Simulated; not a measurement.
Single-point calculation of ZrS

System: ZrS (2 atoms in the cell).
Method: DFT r2SCAN, scalar-relativistic, plane waves, PAW, no spin polarisation.

The structure derives from an entry of the Crystallography Open Database. It belongs to a series of runs on one base structure; here: all atoms moved at random, sigma 0.25 A a component, cell strained at random, sigma 0.01. Figures and captions count atoms from 1; the log counts them from 0 in places.

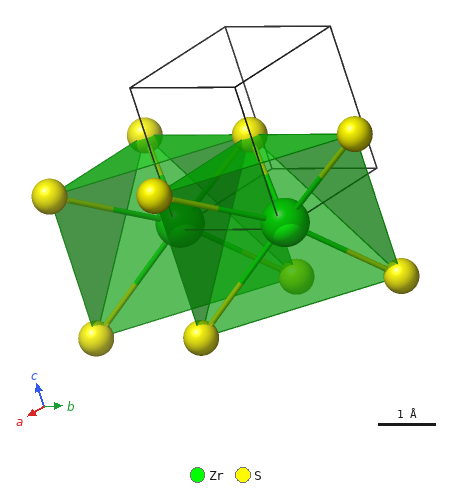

Fig. 1: The structure as given in the input (polyhedral view of the cell of the calculation, set on other vectors, seen slightly off an axis; polyhedra are completed across the faces of the cell).

## The input
```yaml
crystal:
  lattice:
    - [0.0272532635, 2.606627678, 2.5861246361]
    - [2.6349848378, -0.015105178, 2.6284830777]
    - [2.6226065598, 2.6366078415, -0.0027268999]
  atoms:
    - { symbol: Zr, position: [-0.0427767656, -0.0228097611, 0.0575655471] }
    - { symbol: S, position: [0.5427767656, 0.5228097611, 0.4424344529] }
basis:
  ecutwfc: 500
kpoints:
  mp_grid: { grid: [12, 12, 12] }
hamiltonian:
  xc: r2scan
scf:
  occupations: { method: gaussian, width: 0.15 }
output:
  forces: true
  stress: true
  eigenvalues: true
  write_density: true
  write_potential: true
  elf: true
  volumetric_format: npy
```

Run as:
```bash
dft run input.yaml --threads 1 --pin off --max-ram 2560MiB --backend cpu --events-out ev --progress --plain --runs-dir out
```

## Output
```
Engine: dft, x86_64-unknown-linux-gnu
Pseudopotentials: kind: paw
Pseudopotential: Zr, paw, valence charge 12, recommended cutoff 500 eV (meta_gga), Zr.paw
Pseudopotential: S, paw, valence charge 6, recommended cutoff 500 eV (meta_gga), S.paw
Functional definition: r2SCAN
  parameter k0 = 0.174
  parameter k1 = 0.065
  parameter a1 = 4.9479
  exchange = r2scan_x(k0 = k0, k1 = k1, a1 = a1)
  correlation = r2scan_c
Crystal: 2 atoms, lattice volume = 35.868 Å³
Basis set: ecut = 500 eV, 923 PW (Γ), exchange–correlation on 108×120×120 points (64 copies of the dense FFT grid, shifted against one another)
Bands: 13, of which v1, the nominal top of the filled ones, is band 9 counted from 1 (8 counted from 0)
Symmetry: 1 space group operations
Space group: P1 (ITA 1), of the structure as read, at distance tolerance 3.3e-5 Å
k-points: 868 of 1728 (time reversal used)
Non-local potential: Zr, projectors of the file, l = 0: 3, l = 1: 2, l = 2: 2, l = 3: 2
Non-local potential: S, projectors of the file, l = 0: 2, l = 1: 2, l = 2: 2
PAW form: soft (Blöchl's): semilocal exchange-correlation on the pseudo side does not see the compensation charge
PAW frozen core: Zr, regenerated for the run's functional (the file was generated under x = pbe(κ = 0.804, μ = 0.2195149727645171), c = pbe(β = 0.06672455060314922))
PAW frozen core: S, regenerated for the run's functional (the file was generated under x = pbe(κ = 0.804, μ = 0.2195149727645171), c = pbe(β = 0.06672455060314922))
PAW one-centre angular grid: Zr, 590 points (default); XC on 160 Gauss nodes
PAW one-centre angular grid: S, 302 points (default); XC on 160 Gauss nodes
Initial density: superposition of atomic densities (neutral atoms: chi_scale 0, normalization atom), corrected by the library's trained network
Initial wavefunctions: pseudopotential atomic-orbital guess
Functional: x = r2scan, c = r2scan; τ floored in thin density (d = 2e-4 eV/Å³)
SCF iter   1: F=—  HF=-5103.364887 eV  |F-HF|=—  |Δ(HF+E_count)|=         —  Δρ=7.74e-3  dr2=1.95e-2  dr2_τ=2.73e-2  ethr=1.77e-3  ⟨swp⟩=5.0  Hψ=69262  notcnv=0
preconditioner: auto → Kerker (q_TF=auto, 2.432 Å⁻¹)  [metal: Δε(μ)=0.001 eV  Ē_g=9.374 eV  σ=0.150 eV  W_gap=0.00  n_scr=14 (ndim 8)  ℏωp=19.6 eV  f_vac=0.000  D(μ)=1.25/eV (n_scr^D=14)]
SCF iter   2: F=—  HF=-5103.432942 eV  |F-HF|=—  |Δ(HF+E_count)|=   6.81e-2  Δρ=5.05e-3  dr2=8.19e-3  dr2_τ=2.46e-4  ethr=1.09e-4  ⟨swp⟩=2.5  Hψ=27803  notcnv=0  defer=9
SCF iter   3: F=—  HF=-5103.433595 eV  |F-HF|=—  |Δ(HF+E_count)|=   6.53e-4  Δρ=9.28e-4  dr2=2.64e-4  dr2_τ=7.94e-5  ethr=4.55e-5  ⟨swp⟩=2.8  Hψ=18656  notcnv=0  defer=9
SCF iter   4: F=—  HF=-5103.433717 eV  |F-HF|=—  |Δ(HF+E_count)|=   1.22e-4  Δρ=3.71e-4  dr2=3.60e-5  dr2_τ=2.30e-6  ethr=1.47e-6  ⟨swp⟩=2.0  Hψ=15455  notcnv=0  defer=9
SCF iter   5: F=—  HF=-5103.433752 eV  |F-HF|=—  |Δ(HF+E_count)|=   3.48e-5  Δρ=1.09e-4  dr2=4.24e-6  dr2_τ=9.00e-8  ethr=2.00e-7  ⟨swp⟩=2.1  Hψ=15467  notcnv=0  defer=9
SCF iter   6: F=—  HF=-5103.433756 eV  |F-HF|=—  |Δ(HF+E_count)|=   4.72e-6  Δρ=2.42e-5  dr2=2.91e-7  dr2_τ=4.38e-9  ethr=2.36e-8  ⟨swp⟩=2.0  Hψ=15868  notcnv=0  defer=9
SCF iter   7: F=-5103.433757 eV  HF=-5103.433757 eV  |F-HF|=5.76e-9  |Δ(HF+E_count)|=   2.28e-7  Δρ=5.19e-6  dr2=1.11e-8  dr2_τ=6.64e-10  ethr=5.56e-10  ⟨swp⟩=10.0  Hψ=81200  notcnv=0
SCF 1 converged in 7 iterations: F = -5103.433757 eV  dr2 = 1.11e-8
  greatest PAW one-centre occupation: 0.989 electrons in one spin orbital (limit 2), on the Zr atom at site 0 (counted from 0), in its partial waves of l = 0
```

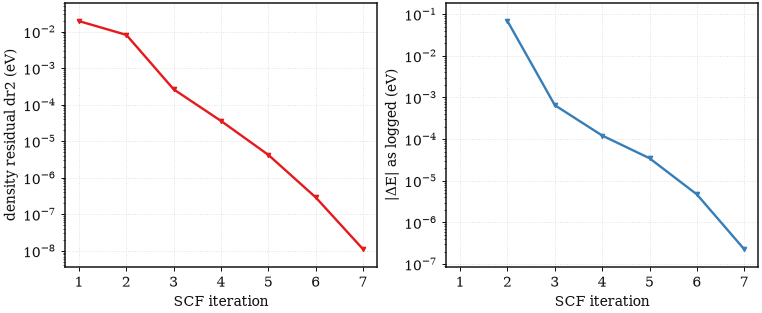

Fig. 2: Convergence of the self-consistent field: density residual dr2 and size of the energy change against the SCF iteration. The residual falls at every step.

```
SCF converged after 7 iterations
Free energy (F): -5103.433757 eV
Harris-Foulkes:  -5103.433757 eV  (|F-HF|=5.76e-9)
Internal energy: -5103.419429 eV  (E = F + TS)
E sigma→0 (E₀):  -5103.426593 eV
Entropy (-TS):   -0.014328 eV (-7.164 meV/atom)
Fermi energy:    14.721582 eV
--- Per-component energies (eV) ---
  E_band       = -81.949080
  E_kinetic    = 447.360433
  E_local      = -713.435091  (includes V_loc(G=0)·N_el)
  E_nonlocal   = 107.774424
  E_hartree    = 227.764347
  E_xc         = -250.441810
  E_vxc        = -309.622706  (∫ρ·V_xc dr)
  E_paw        = -3580.876009  (= ΣΔE_a)
  E_vpaw       = -86.412572  (= ΣTr[D̂ρ^β])
  E_aug_tail   = 0.000011  (compensation charges beyond the density's cutoff)
  E_vtau       = 16.859598  (kinetic-family band-sum trace: ∫τ·v_τ [+ j·A + Jᵃ·Aᵃ] dr)
  E_ewald      = -1341.291224
  E_core_change = -0.274508  (= ΣΔE_core)
  E_smearing   = -0.014328  (= −TS)
  E_closure    = 0.000000  (closes the sum)
  Σ components = -5103.433757   (vs F -5103.433757, Δ=0.00e0)
--- Forces (eV/Å), atoms counted from 1 ---
  atom   1  Zr    -1.02057491    -0.39249031     3.22507611
  atom   2  S      1.02058325     0.39249332    -3.22511331
  max |Σ_I F_I| component: 3.72e-5 eV/Å
--- Stress (GPa, compression-positive) ---
        3.896605      -0.727500       3.553748
       -0.727500      -2.875511       1.542628
        3.553749       1.542627      25.544899
  P = ⅓ Tr σ = 8.8553 GPa (88.553 kbar)
--- Band table (eV; the first three rows and the last of 868) ---
  k-point 0: bands = ["-36.7768", "-14.2069", "-14.0807", "-14.0536", "-1.8653", "9.9808", "10.0225", "10.1451", "13.4969", "14.0842", "14.8344", "15.0901", "15.7485"]
  k-point 1: bands = ["-36.7749", "-14.2168", "-14.0964", "-14.0579", "-1.7790", "9.6011", "9.8568", "10.0734", "13.6001", "14.0778", "14.6625", "15.5592", "16.1253"]
  k-point 2: bands = ["-36.7696", "-14.2548", "-14.1314", "-14.0659", "-1.5367", "8.8614", "9.4510", "9.6954", "13.9191", "14.2673", "14.6072", "16.5419", "16.9873"]
  k-point 867: bands = ["-36.7458", "-14.5634", "-14.1572", "-14.1051", "-0.2934", "6.4685", "8.6028", "8.9642", "15.3808", "15.9344", "16.6102", "16.8747", "18.9960"]
```

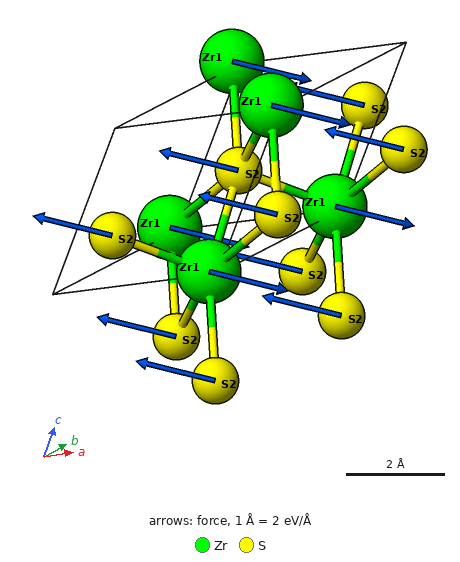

Fig. 3: Forces on the atoms as blue arrows (ball-and-stick view of the cell of the calculation, set on other vectors, seen at an oblique angle; bonded neighbours outside the cell are drawn too; atoms are numbered from 1 in the order of the input). The largest act on S2 (3.41 eV/Å); Zr1 (3.41 eV/Å). The geometry is not a stationary point of this energy.

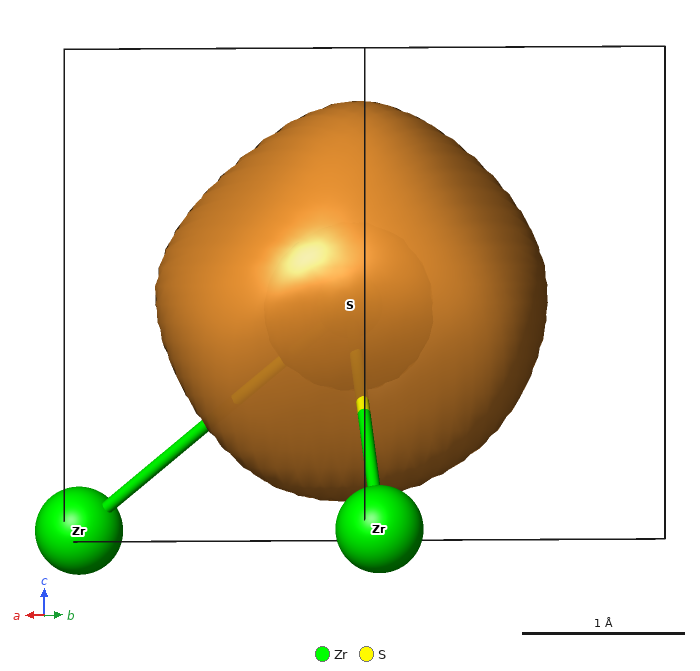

Fig. 4: Isosurface of the electron localisation function at 0.65 (orange), seen along [110]. Core shells and regions of very low density are left out. Sticks mark near contacts. The outline is the cell set on symmetry axes. Values along the shortest contacts: Zr–S (2.28 Å): the ELF is about 0.40 at the midpoint. Zr–S (2.46 Å): the ELF is about 0.30 at the midpoint (a polar contact without a shared pair, in a metal). Core electrons are frozen (PAW), so the fields are smoothed inside the atomic spheres.

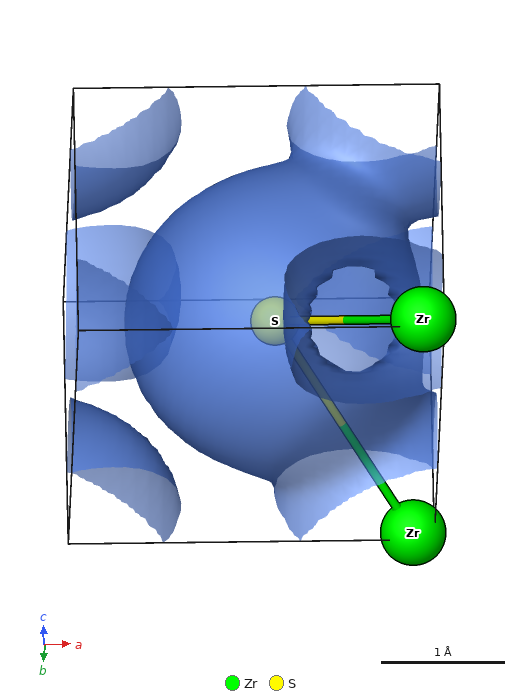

Fig. 5: Isosurface of the valence pseudo-density at 0.3 e/Å³ (blue), seen at an oblique angle. Sticks mark near contacts. The outline is the cell set on symmetry axes. At this value the density is joined into sheets; it holds about 80 % of the electrons treated as valence (semicore included). On the grid the lowest density along these lines, outside the cores, is 0.72 e/Å³ (Zr–S, 2.28 Å), 0.47 e/Å³ (Zr–S, 2.46 Å) and 0.37 e/Å³ (Zr–S, 2.57 Å).

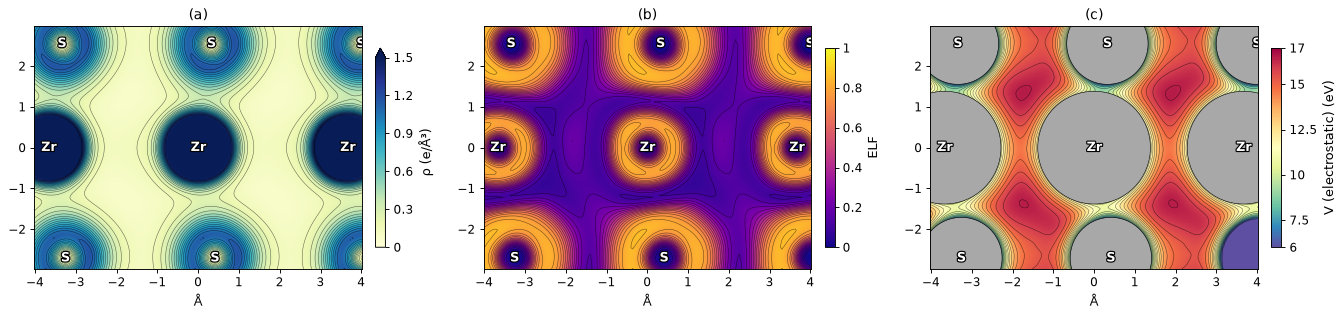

Fig. 6: (a) valence electron density; (b) electron localisation function; (c) electrostatic potential energy of an electron on the (011̄) plane of the conventional cell. Grey discs, where drawn, cover atomic cores. Atoms in the plane: Zr and S. Zr–S (2.57 Å): ρ is about 0.38 e/Å³ halfway; the ELF is about 0.25 at the midpoint (a polar contact without a shared pair, in a metal). Away from the nuclei the density in this plane falls to 0.08 e/Å³ at its lowest. The strong features right at Zr lie inside the PAW spheres (semicore, d or f shells) and say nothing about bonding. Outside the cores the potential energy rises away from the atoms and is highest about 2.0 Å from the nearest atoms; outside the discs it spans about 10 eV, and its zero is arbitrary.

## Results in brief

| quantity | value |
| --- | --- |
| outcome | converged |
| space group (tolerance 0.01 Å) | P1 (1) |
| electrons treated | 18 |
| free energy | −5103.4338 eV |
| Fermi energy | 14.722 eV |
| gap on the k-point mesh | none (metallic) |
| pressure | 8.86 GPa |
| largest force (length of the vector) | 3.405 eV/Å |
| hardware | 1 thread of AMD EPYC (Zen 5), 32 GiB of memory available, shared host |
| wall time | 31 s |
| peak memory | 1 GiB |
